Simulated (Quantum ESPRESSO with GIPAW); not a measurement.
# Chemical-shift anisotropy of ¹¹⁹Sn in SnO₂

SnO₂ in the hexagonal space group P6₃/mmc. Shieldings were computed by the GIPAW method with PBEsol in Quantum ESPRESSO, after the atoms had been relaxed in the given cell. The plot shows what the Sn site would give in a powder that doesn't spin, from the shielding tensor alone; couplings to other nuclei are left out, and 0.65 ppm of broadening is added. No reference line is used, so all values count from the isotropic shift.

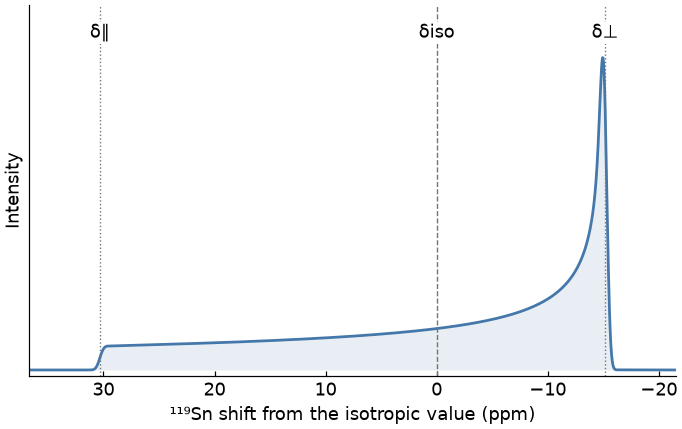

Each Sn atom has six O at 2.11 Å. Two of the three principal shifts coincide, so the pattern has one high edge at δ⊥ = −15.2 ppm, where the field lies across the unique axis, and runs out at δ∥ = 30.3 ppm, where it lies along it. Far more crystallites have the axis across the field than along it, which is why the edge at δ⊥ is the high one. The span is 45.5 ppm. Fast spinning at the magic angle would gather all this into one line at zero, the mean of the three. Spin–orbit coupling, which Sn would call for, is left out. SnO₂ normally takes another structure (P4₂/mnm).

Measured cost of this study's runs, whether or not they are used above (PBEsol, SnO2, 6 atoms, k-mesh 12×12×4, cutoff 55 Ry), all on 4 MPI ranks of Arm Neoverse V1, shared host:

| program | run | wall time |
| --- | --- | --- |
| Quantum ESPRESSO's pw.x | SCF | 3.5 min |
| Quantum ESPRESSO's gipaw.x | NMR shieldings | 18 min |

Each time is that of one step. Some steps read the files of earlier runs, which need not all be listed here.

[This study's Quantum ESPRESSO runs used a patched development version (8.0dev).]
